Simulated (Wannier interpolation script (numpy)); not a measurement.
# Spin Hall conductivity of Au as the cell is strained

Gold (Au) in the cubic space group Fm3̄m, a = 4.070 Å. The run is a PBE calculation with spin–orbit coupling in Quantum ESPRESSO; Wannier functions (6 × 6 × 6 k-points) carry it to the 132 × 132 × 132 points of the sum, with Fermi occupations at 300 K. The component σ^z_xy gives the flow along x of spin along z when the field points along y; the unit is (ħ/e) S/cm, and numbers given in ħ/2e are twice as large. The other runs stretch or squeeze this cell along z and keep its volume.

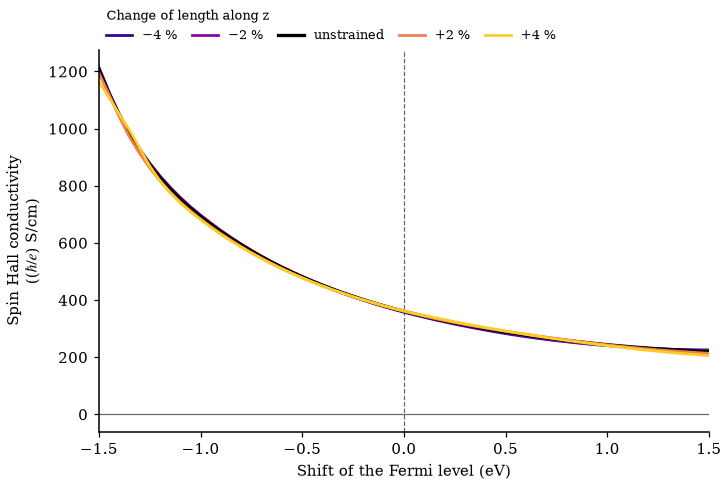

| change of length along z | spin Hall conductivity σ^z_xy at the Fermi level ((ħ/e) S/cm) |
| --- | --- |
| −4 % | 357 |
| −2 % | 359 |
| unstrained | 361 |
| +2 % | 360 |
| +4 % | 362 |

At the Fermi level the spin Hall conductivity σ^z_xy stays within 357 to 362 (ħ/e) S/cm over the series. Each curve has its own Fermi level as zero. The curves nearly coincide. The sums over the strained cells run over 108 × 108 × 108 points. The sum holds the intrinsic contribution only, without scattering.

Wall times in the study that this comes from, which may hold more runs than are used here (PBE, spin-orbit, Au, 1 atom, cutoff 884.4 eV), on shared hosts:

| program | run | k-mesh | hardware | runs | wall time |
| --- | --- | --- | --- | --- | --- |
| Quantum ESPRESSO's pw.x | SCF | 9×9×9 | 4 MPI ranks of AMD EPYC 9R45 (Zen 5) | 5 | 3.8 to 7.3 s each |
| Quantum ESPRESSO's pw.x | states at fixed density | 6×6×6 | 4 MPI ranks of AMD EPYC 9R45 (Zen 5) | 5 | 20 to 22 s each |
| Wannier interpolation script | sums over meshes up to 132×132×132 | 6×6×6 | 4 threads of AMD EPYC 9R45 (Zen 5) | 1 | 14 s |
| Wannier interpolation script | sums over meshes up to 108×108×108 | 6×6×6 | 4 threads of AMD EPYC 9R45 (Zen 5) | 4 | 15 s each |

Each time is that of one step. Some steps read the files of earlier runs, which need not all be listed here.
